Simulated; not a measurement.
# Si2 (singlet): wave-function methods side by side at distance Si1–Si2 = 4.167 Å, cc-pVDZ

How much of the correlation energy of Si2 (singlet) does each wave-function method recover here?

Program: an electronic-structure code, Gaussian basis. Level of theory: cc-pVDZ, core rule «outside noble gas», up to 10 orbitals frozen. These are calculated values, not measurements.

Plan: UHF; CCSD(T) on RHF; CCSD(T) on UHF; BCCD(T) on RHF; CISD; CCSDT(Q) on RHF; CCSDT(Q) on UHF; CCSDTQ on RHF; CASSCF and MRCISD+Q, 2 electrons in 2 orbitals; CASSCF and NEVPT2, 2 electrons in 2 orbitals; CASSCF and MRCISD+Q, 8 electrons in 8 orbitals; CASSCF and NEVPT2, 8 electrons in 8 orbitals.

25 further runs of the same task are left out: 1 for a known fault of the program, 16 that didn't finish, 8 set aside as unsound or not needed.

## 1. The system

The geometry derives from a PBE0/def2-TZVP stationary point (not a proven minimum). One bond is set to the value named and the two fragments are kept rigid.

2 atoms, charge 0, spin multiplicity 1.

Atoms are counted from 1 here; the program's logs count them from 0.

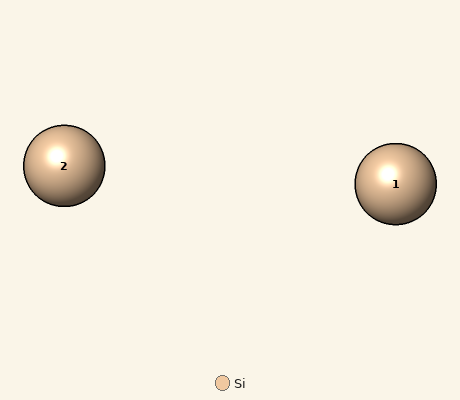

The geometry (silicon light orange); atoms are numbered from 1 in the order of the file.

Coordinates:

```xyz
2

Si    0.00000    0.00000    0.00000
Si    0.00000    0.00000    4.16700
```

In the tables R marks a restricted determinant and U an unrestricted one; 'pair' is the active space of 2 electrons in 2 orbitals; 'valence' is the active space of 8 electrons in 8 orbitals; energies count from the table's Hartree-Fock row.

## 2. UHF

in.yaml

```yaml
crystal:
  periodic: [false, false, false]
  atoms:
    - {symbol: Si, position_ang: [0.000000, 0.000000, 0.000000]}
    - {symbol: Si, position_ang: [0.000000, 0.000000, 4.167000]}
basis:
  gaussian: {orbitals: cc-pVDZ}
magnetization: {spin_polarized: true, initial_magnetization: 0}
hamiltonian: {xc: hf}
output: {orbitals: {seedname: orbitals}}
```

Launch:

```
dft run in.yaml --threads 1 --pin off --events-out ev --progress --plain --max-ram 2393MiB
```

The log of the run (excerpt; [...] marks lines left out):

```text
Functional definition: HF
  name "HF"
  cite "Fock, Z. Phys. 61, 126 (1930) doi:10.1007/BF01340294"
  parent pbe
[...]
370 factors; integrals over basis functions are off by at most 2.2e-4 eV
[...]
mean field -15720.06503878 eV, -577.7017347324 hartree, gradient 1.5e-6 eV, S^2 2.021158; 12 other end points of the search recorded, 0 dependent functions left out
reference -15720.06503878 eV, -577.7017347324 hartree; 14, 14 occupied and 22, 22 virtual orbitals, 370 factors
Total energy: -15720.06503878 eV, -577.7017347324 hartree
```

It took 3 s on 1 thread of Arm Neoverse V1, shared host.

From the report: ⟨S²⟩ of the determinant 2.021 (pure singlet: 0.00). The determinant is far from a pure spin state, so its energy mixes those of several spin states (harmless only where they are near-degenerate, as at dissociation).

The unrestricted solution breaks the spin symmetry, so the restricted determinant is unstable here.

## 3. CCSD(T) on RHF

in.yaml

```yaml
crystal:
  periodic: [false, false, false]
  atoms:
    - {symbol: Si, position_ang: [0.000000, 0.000000, 0.000000]}
    - {symbol: Si, position_ang: [0.000000, 0.000000, 4.167000]}
basis:
  gaussian: {orbitals: cc-pVDZ}
magnetization: {spin_polarized: false}
correlation: {method: ccsd_t, electrons: outside_noble_gas}
```

The command is unchanged.

The log of the run (excerpt; [...] marks lines left out):

```text
Functional definition: HF
  name "HF"
  cite "Fock, Z. Phys. 61, 126 (1930) doi:10.1007/BF01340294"
  parent pbe
[...]
370 factors; integrals over basis functions are off by at most 2.2e-4 eV
[...]
mean field -15716.83298685 eV, -577.5829590149 hartree, gradient 1.7e-6 eV, S^2 0.000000; 26 other end points of the search recorded, 0 dependent functions left out; unrestricted orbitals would lower it
[...]
determinant -15716.83298685 eV, -577.5829590149 hartree, with singles and doubles -15721.34954844 eV, -577.7489395918 hartree
determinant -15716.79801049 eV, -577.5816736573 hartree, with singles and doubles -15721.35306282 eV, -577.7490687427 hartree
determinant -15716.58006368 eV, -577.5736642596 hartree, with singles and doubles -15721.26394356 eV, -577.7457936705 hartree
determinant -15716.47203221 eV, -577.5696941764 hartree, with singles and doubles -15721.21203124 eV, -577.7438859280 hartree
[...]
determinant -15715.11856409 eV, -577.5199551403 hartree, with singles and doubles -15722.53815733 eV, -577.7926201627 hartree
determinant -15715.11856409 eV, -577.5199551403 hartree, with singles and doubles -15722.53816500 eV, -577.7926204445 hartree
unrestricted determinant -15720.06503877 eV, -577.7017347321 hartree, S^2 2.0212
10 core orbitals not correlated: weight in the atoms' cores, before any rotation towards them, 1.000 or more for the frozen orbitals, at most 0.000 for the correlated occupied ones
reference -15715.11856409 eV, -577.5199551403 hartree; 4, 4 occupied and 22, 22 virtual orbitals, 370 factors
second order -7.28968269 eV of doubles, -0.00000000 eV of singles
cycle   1  -5.61347707 eV  change    -1.2e0 eV  update   1.5e-1
[...]
cycle  21  -7.41958672 eV  change    7.7e-6 eV  update   1.7e-6
perturbative correction -1.27881844 eV, -0.0469957108 hartree
WARN: the results are in doubt because among natural orbitals full CI differs from the method by +0.264 eV
Total energy: -15723.81696925 eV, -577.8396156340 hartree
In doubt: among natural orbitals full CI differs from the method by +0.264 eV
```

It took 7 s on 1 thread of Arm Neoverse V1, shared host.

From the report: correlation -8.6984 eV; T1 0.041; largest double amplitude 0.63. Mind the lines of doubt at the end of the log.

## 4. CCSD(T) on UHF

in.yaml, as its differences from that of step 3:

```diff
@@ -7,3 +7,3 @@
   gaussian: {orbitals: cc-pVDZ}
-magnetization: {spin_polarized: false}
+magnetization: {spin_polarized: true, initial_magnetization: 0}
 correlation: {method: ccsd_t, electrons: outside_noble_gas}
```

Launched as before.

The log of the run (excerpt; [...] marks lines left out):

```text
Functional definition: HF
  name "HF"
  cite "Fock, Z. Phys. 61, 126 (1930) doi:10.1007/BF01340294"
  parent pbe
[...]
370 factors; integrals over basis functions are off by at most 2.2e-4 eV
[...]
mean field -15720.06503878 eV, -577.7017347324 hartree, gradient 1.1e-6 eV, S^2 2.021158; 54 other end points of the search recorded, 0 dependent functions left out
determinant -15720.06503878 eV, -577.7017347324 hartree, with singles and doubles -15723.57128405 eV, -577.8305868694 hartree
determinant -15720.06174315 eV, -577.7016136203 hartree, with singles and doubles -15723.57589005 eV, -577.8307561367 hartree
determinant -15720.03375152 eV, -577.7005849466 hartree, with singles and doubles -15723.56299415 eV, -577.8302822213 hartree
determinant -15720.01656579 eV, -577.6999533827 hartree, with singles and doubles -15723.54822332 eV, -577.8297394033 hartree
[...]
determinant -15720.06174315 eV, -577.7016136203 hartree, with singles and doubles -15723.57613862 eV, -577.8307652715 hartree
determinant -15720.03375152 eV, -577.7005849466 hartree, with singles and doubles -15723.56359357 eV, -577.8303042493 hartree
determinant -15720.01656579 eV, -577.6999533827 hartree, with singles and doubles -15723.54893692 eV, -577.8297656277 hartree
determinant -15719.97625639 eV, -577.6984720398 hartree, with singles and doubles -15723.48688789 eV, -577.8274853679 hartree
10 core orbitals not correlated: weight in the atoms' cores, before any rotation towards them, 1.000 or more for the frozen orbitals, at most 0.000 for the correlated occupied ones
reference -15720.06174315 eV, -577.7016136203 hartree; 4, 4 occupied and 22, 22 virtual orbitals, 370 factors
second order -2.47948687 eV of doubles, -0.00000000 eV of singles
cycle   1  -3.51439703 eV  change   -1.6e-6 eV  update   6.8e-6
perturbative correction -0.06060755 eV, -0.0022272865 hartree
Total energy: -15723.63674773 eV, -577.8329926154 hartree
```

Wall time 17 s (1 thread of Arm Neoverse V1, shared host).

From the report: ⟨S²⟩ of the determinant 2.007 (pure singlet: 0.00); correlation -3.5750 eV; T1 0.030; largest double amplitude 0.10. The determinant is far from a pure spin state, so its energy mixes those of several spin states (harmless only where they are near-degenerate, as at dissociation).

## 5. BCCD(T) on RHF

in.yaml

```yaml
crystal:
  periodic: [false, false, false]
  atoms:
    - {symbol: Si, position_ang: [0.000000, 0.000000, 0.000000]}
    - {symbol: Si, position_ang: [0.000000, 0.000000, 4.167000]}
basis:
  gaussian: {orbitals: cc-pVDZ}
magnetization: {spin_polarized: false}
correlation: {method: bccd_t, electrons: outside_noble_gas}
```

Launched as before.

The log of the run (excerpt; [...] marks lines left out):

```text
Functional definition: HF
  name "HF"
  cite "Fock, Z. Phys. 61, 126 (1930) doi:10.1007/BF01340294"
  parent pbe
[...]
370 factors; integrals over basis functions are off by at most 2.2e-4 eV
[...]
mean field -15716.83298685 eV, -577.5829590149 hartree, gradient 1.7e-6 eV, S^2 0.000000; 26 other end points of the search recorded, 0 dependent functions left out; unrestricted orbitals would lower it
[...]
determinant -15716.83298685 eV, -577.5829590149 hartree, with singles and doubles -15721.34954844 eV, -577.7489395918 hartree
determinant -15716.79801049 eV, -577.5816736573 hartree, with singles and doubles -15721.35306282 eV, -577.7490687427 hartree
determinant -15716.58006368 eV, -577.5736642596 hartree, with singles and doubles -15721.26394356 eV, -577.7457936705 hartree
determinant -15716.47203221 eV, -577.5696941764 hartree, with singles and doubles -15721.21203124 eV, -577.7438859280 hartree
[...]
determinant -15715.11856409 eV, -577.5199551403 hartree, with singles and doubles -15722.53815733 eV, -577.7926201627 hartree
determinant -15715.11856409 eV, -577.5199551403 hartree, with singles and doubles -15722.53816500 eV, -577.7926204445 hartree
unrestricted determinant -15720.06503877 eV, -577.7017347321 hartree, S^2 2.0212
10 core orbitals not correlated: weight in the atoms' cores, before any rotation towards them, 1.000 or more for the frozen orbitals, at most 0.000 for the correlated occupied ones
reference -15715.11856409 eV, -577.5199551403 hartree; 4, 4 occupied and 22, 22 virtual orbitals, 370 factors
second order -7.28968269 eV of doubles, -0.00000000 eV of singles
cycle   1  -7.37228281 eV  change    4.7e-2 eV  update   1.5e-2
[...]
cycle  15  -7.40939501 eV  change    3.5e-6 eV  update   2.1e-6
perturbative correction -1.35931646 eV, -0.0499539586 hartree
WARN: the results are in doubt because among natural orbitals full CI differs from the method by +0.268 eV
Total energy: -15723.88727556 eV, -577.8421993433 hartree
In doubt: among natural orbitals full CI differs from the method by +0.268 eV
```

Run time: 7 s. Hardware: 1 thread of Arm Neoverse V1, shared host.

From the report: correlation -8.7687 eV; largest double amplitude 0.64. Mind the lines of doubt at the end of the log.

## 6. CISD

in.yaml, as its differences from that of step 5:

```diff
@@ -7,3 +7,2 @@
   gaussian: {orbitals: cc-pVDZ}
-magnetization: {spin_polarized: false}
-correlation: {method: bccd_t, electrons: outside_noble_gas}
+correlation: {active_space: {ras: {orbitals: [4, 0, 22], electrons: 8, max_holes: 2, max_particles: 2}, fixed_orbitals: true}}
```

The command is unchanged.

The log of the run (excerpt; [...] marks lines left out):

```text
Functional definition: HF
  name "HF"
  cite "Fock, Z. Phys. 61, 126 (1930) doi:10.1007/BF01340294"
  parent pbe
[...]
370 factors; integrals over basis functions are off by at most 2.2e-4 eV
[...]
mean field -15716.83298685 eV, -577.5829590149 hartree, gradient 1.7e-6 eV, S^2 0.000000; 24 other end points of the search recorded, 0 dependent functions left out
reference -15716.83298685 eV, -577.5829590149 hartree; 14, 14 occupied and 22, 22 virtual orbitals, 370 factors
state -15720.81349841 eV, -577.7292401166 hartree
Total energy: -15720.81349841 eV, -577.7292401166 hartree
```

Wall time 1.6 s (1 thread of Arm Neoverse V1, shared host).

From the report: 2,923 determinants.

## 7. CCSDT(Q) on RHF

in.yaml

```yaml
crystal:
  periodic: [false, false, false]
  atoms:
    - {symbol: Si, position_ang: [0.000000, 0.000000, 0.000000]}
    - {symbol: Si, position_ang: [0.000000, 0.000000, 4.167000]}
basis:
  gaussian: {orbitals: cc-pVDZ}
magnetization: {spin_polarized: false}
correlation: {method: ccsdt_q, electrons: outside_noble_gas}
```

Same command.

The log of the run (excerpt; [...] marks lines left out):

```text
Functional definition: HF
  name "HF"
  cite "Fock, Z. Phys. 61, 126 (1930) doi:10.1007/BF01340294"
  parent pbe
[...]
647 factors; integrals over basis functions are off by at most 1.0e-7 eV
[...]
mean field -15716.83306335 eV, -577.5829618260 hartree, gradient 8.2e-8 eV, S^2 0.000000; 27 other end points of the search recorded, 0 dependent functions left out; unrestricted orbitals would lower it
[...]
determinant -15716.83306335 eV, -577.5829618260 hartree, with singles and doubles -15721.34965883 eV, -577.7489436485 hartree
determinant -15716.58014000 eV, -577.5736670644 hartree, with singles and doubles -15721.26403788 eV, -577.7457971367 hartree
determinant -15716.47212532 eV, -577.5696975981 hartree, with singles and doubles -15721.21224649 eV, -577.7438938381 hartree
determinant -15716.16080361 eV, -577.5582567362 hartree, with singles and doubles -15721.11588720 eV, -577.7403526996 hartree
[...]
determinant -15714.36147286 eV, -577.4921325508 hartree, with singles and doubles -15721.26345027 eV, -577.7457755422 hartree
determinant -15713.79893719 eV, -577.4714597461 hartree, with singles and doubles -15720.98371255 eV, -577.7354953709 hartree
unrestricted determinant -15720.06506049 eV, -577.7017355301 hartree, S^2 2.0212
10 core orbitals not correlated: weight in the atoms' cores, before any rotation towards them, 1.000 or more for the frozen orbitals, at most 0.000 for the correlated occupied ones
reference -15715.11861668 eV, -577.5199570729 hartree; 4, 4 occupied and 22, 22 virtual orbitals, 647 factors
second order -7.28972204 eV of doubles, -0.00000000 eV of singles
cycle   1  -5.61348410 eV  change    -1.2e0 eV  update   1.6e-1
[...]
cycle  42  -8.80262089 eV  change   -5.0e-7 eV  update   2.0e-7
perturbative correction 0.31243284 eV, 0.0114816949 hartree
WARN: the results are in doubt because among natural orbitals full CI differs from the method by -0.107 eV
Total energy: -15723.60880473 eV, -577.8319657289 hartree
In doubt: among natural orbitals full CI differs from the method by -0.107 eV
```

Run time: 11 s. Hardware: 1 thread of Arm Neoverse V1, shared host.

From the report: correlation -8.4902 eV; T1 0.048; largest double amplitude 0.85. Mind the lines of doubt at the end of the log.

## 8. CCSDT(Q) on UHF

in.yaml, as its differences from that of step 7:

```diff
@@ -7,3 +7,3 @@
   gaussian: {orbitals: cc-pVDZ}
-magnetization: {spin_polarized: false}
+magnetization: {spin_polarized: true, initial_magnetization: 0}
 correlation: {method: ccsdt_q, electrons: outside_noble_gas}
```

Launched as before.

The log of the run (excerpt; [...] marks lines left out):

```text
Functional definition: HF
  name "HF"
  cite "Fock, Z. Phys. 61, 126 (1930) doi:10.1007/BF01340294"
  parent pbe
[...]
647 factors; integrals over basis functions are off by at most 1.0e-7 eV
[...]
mean field -15720.06506103 eV, -577.7017355499 hartree, gradient 9.0e-7 eV, S^2 2.021158; 54 other end points of the search recorded, 0 dependent functions left out
determinant -15720.06506103 eV, -577.7017355499 hartree, with singles and doubles -15723.57131975 eV, -577.8305881815 hartree
determinant -15720.06176505 eV, -577.7016144250 hartree, with singles and doubles -15723.57592548 eV, -577.8307574388 hartree
determinant -15720.03376892 eV, -577.7005855862 hartree, with singles and doubles -15723.56302358 eV, -577.8302833029 hartree
determinant -15720.01658312 eV, -577.6999540198 hartree, with singles and doubles -15723.54825200 eV, -577.8297404572 hartree
[...]
determinant -15720.03376892 eV, -577.7005855862 hartree, with singles and doubles -15723.56362221 eV, -577.8303053018 hartree
determinant -15720.01658312 eV, -577.6999540198 hartree, with singles and doubles -15723.54896496 eV, -577.8297666580 hartree
determinant -15719.97628464 eV, -577.6984730779 hartree, with singles and doubles -15723.48692797 eV, -577.8274868408 hartree
10 core orbitals not correlated: weight in the atoms' cores, before any rotation towards them, 1.000 or more for the frozen orbitals, at most 0.000 for the correlated occupied ones
reference -15720.06176505 eV, -577.7016144250 hartree; 4, 4 occupied and 22, 22 virtual orbitals, 647 factors
second order -2.47950051 eV of doubles, -0.00000000 eV of singles
cycle   1  -3.18180674 eV  change   -7.0e-1 eV  update   8.2e-2
[...]
cycle 156  -3.60573861 eV  change   -2.4e-7 eV  update   8.2e-7
perturbative correction -0.00475917 eV, -0.0001748963 hartree
Total energy: -15723.67226283 eV, -577.8342977710 hartree
```

Run time: 44 s. Hardware: 1 thread of Arm Neoverse V1, shared host.

From the report: ⟨S²⟩ of the determinant 2.007 (pure singlet: 0.00); correlation -3.6105 eV; T1 0.035; largest double amplitude 0.10. The determinant is far from a pure spin state, so its energy mixes those of several spin states (harmless only where they are near-degenerate, as at dissociation).

## 9. CCSDTQ on RHF

in.yaml

```yaml
crystal:
  periodic: [false, false, false]
  atoms:
    - {symbol: Si, position_ang: [0.000000, 0.000000, 0.000000]}
    - {symbol: Si, position_ang: [0.000000, 0.000000, 4.167000]}
basis:
  gaussian: {orbitals: cc-pVDZ}
magnetization: {spin_polarized: false}
correlation: {method: ccsdtq, electrons: outside_noble_gas}
```

Same command.

The log of the run (excerpt; [...] marks lines left out):

```text
Functional definition: HF
  name "HF"
  cite "Fock, Z. Phys. 61, 126 (1930) doi:10.1007/BF01340294"
  parent pbe
[...]
647 factors; integrals over basis functions are off by at most 1.0e-7 eV
[...]
mean field -15716.83306335 eV, -577.5829618260 hartree, gradient 8.2e-8 eV, S^2 0.000000; 27 other end points of the search recorded, 0 dependent functions left out; unrestricted orbitals would lower it
[...]
determinant -15716.83306335 eV, -577.5829618260 hartree, with singles and doubles -15721.34965883 eV, -577.7489436485 hartree
determinant -15716.58014000 eV, -577.5736670644 hartree, with singles and doubles -15721.26403788 eV, -577.7457971367 hartree
determinant -15716.47212532 eV, -577.5696975981 hartree, with singles and doubles -15721.21224649 eV, -577.7438938381 hartree
determinant -15716.16080361 eV, -577.5582567362 hartree, with singles and doubles -15721.11588720 eV, -577.7403526996 hartree
determinant -15715.11861668 eV, -577.5199570729 hartree, with singles and doubles -15722.15910838 eV, -577.7786903708 hartree
determinant -15714.36147286 eV, -577.4921325508 hartree, with singles and doubles -15721.26345027 eV, -577.7457755422 hartree
determinant -15713.79893719 eV, -577.4714597461 hartree, with singles and doubles -15720.98371255 eV, -577.7354953709 hartree
unrestricted determinant -15720.06506049 eV, -577.7017355301 hartree, S^2 2.0212
10 core orbitals not correlated: weight in the atoms' cores, before any rotation towards them, 1.000 or more for the frozen orbitals, at most 0.000 for the correlated occupied ones
reference -15715.11861668 eV, -577.5199570729 hartree; 4, 4 occupied and 22, 22 virtual orbitals, 647 factors
second order -7.28972204 eV of doubles, -0.00000000 eV of singles
cycle   1  -5.61348410 eV  change    -1.2e0 eV  update   1.6e-1
[...]
cycle  74  -8.64289409 eV  change    3.8e-7 eV  update   4.1e-7
WARN: these amplitudes may be one of several solutions (largest doubles amplitude 0.86, level shift 5.26 eV)
Total energy: -15723.76151077 eV, -577.8375775725 hartree
```

Wall time 2.1 min (1 thread of Arm Neoverse V1, shared host); peak memory 0.34 GiB.

From the report: correlation -8.6429 eV; T1 0.045; largest double amplitude 0.86. The report flags that the cluster equations may have other roots.

## 10. CASSCF and MRCISD+Q, 2 electrons in 2 orbitals

in.yaml, as its differences from that of step 9:

```diff
@@ -7,3 +7,2 @@
   gaussian: {orbitals: cc-pVDZ}
-magnetization: {spin_polarized: false}
-correlation: {method: ccsdtq, electrons: outside_noble_gas}
+correlation: {method: fic_mrcisd_q, electrons: outside_noble_gas, active_space: {window: {electrons: 2, orbitals: 2}}}
```

The command is unchanged.

The log of the run (excerpt; [...] marks lines left out):

```text
Functional definition: HF
  name "HF"
  cite "Fock, Z. Phys. 61, 126 (1930) doi:10.1007/BF01340294"
  parent pbe
[...]
370 factors; integrals over basis functions are off by at most 2.2e-4 eV
[...]
mean field -15716.83298685 eV, -577.5829590149 hartree, gradient 1.7e-6 eV, S^2 0.000000; 24 other end points of the search recorded, 0 dependent functions left out; unrestricted orbitals would lower it
reference -15716.47203221 eV, -577.5696941764 hartree; 14, 14 occupied and 22, 22 virtual orbitals, 370 factors
state -15717.88953332 eV, -577.6217863812 hartree
contracted CI cycle   1: correlation 0.00000000 eV, 0.0000000000 hartree, residual 1.12e1 eV
contracted CI cycle   2: correlation -4.24111375 eV, -0.1558580557 hartree, residual 2.52e0 eV
contracted CI cycle   3: correlation -4.49499735 eV, -0.1651881059 hartree, residual 8.50e-1 eV
[...]
contracted CI cycle   9: correlation -3.78222959 eV, -0.1389943737 hartree, residual 1.10e-1 eV
contracted CI cycle  10: correlation -3.78262988 eV, -0.1390090840 hartree, residual 3.80e-2 eV
contracted CI cycle  11: correlation -3.78267330 eV, -0.1390106796 hartree, residual 1.05e-2 eV
contracted CI cycle  12: correlation -3.78267778 eV, -0.1390108443 hartree, residual 4.61e-3 eV
contracted CI cycle  13: correlation -3.78267887 eV, -0.1390108845 hartree, residual 3.06e-3 eV
contracted CI cycle  14: correlation -3.78267932 eV, -0.1390109012 hartree, residual 1.57e-3 eV
contracted CI cycle  15: correlation -3.78267941 eV, -0.1390109043 hartree, residual 6.30e-4 eV
state -15717.35842273 eV, -577.6022684273 hartree; corrected -15721.79197376 eV, -577.7651984222 hartree
state -15717.88953332 eV, -577.6217863812 hartree; corrected -15723.73638456 eV, -577.8366542014 hartree
the orbitals are reached from a further start. From the first start the search ends at -15717.28459198 eV, -577.5995551972 hartree
Total energy: -15723.73638456 eV, -577.8366542014 hartree
```

Wall time 11 s (1 thread of Arm Neoverse V1, shared host).

From the report: 4 determinants; active occupations 1.00, 1.00.

[end of part 1 of 2]
